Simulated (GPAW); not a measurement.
# The Ti K edge of TiPd with and without a core hole

TiPd in the cubic space group Pm3̄m; a = 3.180 Å. The absorbing Ti atom has eight Pd at 2.75 Å and six Ti at 3.18 Å as nearest neighbours. The Ti K edge was computed with LDA in GPAW, from dipole transitions into the empty bands. The lines are broadened by a Gaussian of 0.94 eV full width that widens to 3.5 eV at 25 eV.

Both curves are for the same site and scaled to the same mean over the first 20 eV, so a change of the whole doesn't show. Each counts energy from its own Fermi level.

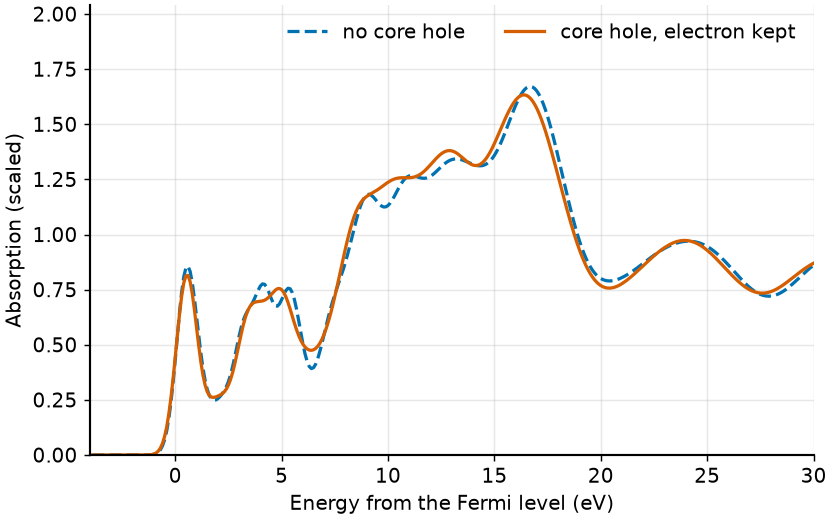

Point by point the curves differ by up to 6 % of the greatest height. A strong maximum moves from 13.2 to 12.9 eV. Quadrupole transitions into the 3d states, which add to the pre-edge, are left out. Only 7.1 Å part a hole from its images, so a larger cell could change the shape somewhat.

Wall times of the underlying runs (GPAW, LDA, TiPd, cutoff 430 eV), all on 4 MPI ranks of Arm Neoverse V1, shared host:

| run | atoms | k-mesh | spectrum's k-mesh | empty bands | core hole | wall time |
| --- | --- | --- | --- | --- | --- | --- |
| SCF | 2 | 8×8×8 | – | – | – | 6.1 s |
| core-level spectrum | 2 | 11×11×11 | 8×8×8 | 33 | – | 15 s |
| core-level spectrum | 18 | 4×4×4 | 4×4×4 | 265 | XCH | 31 min |
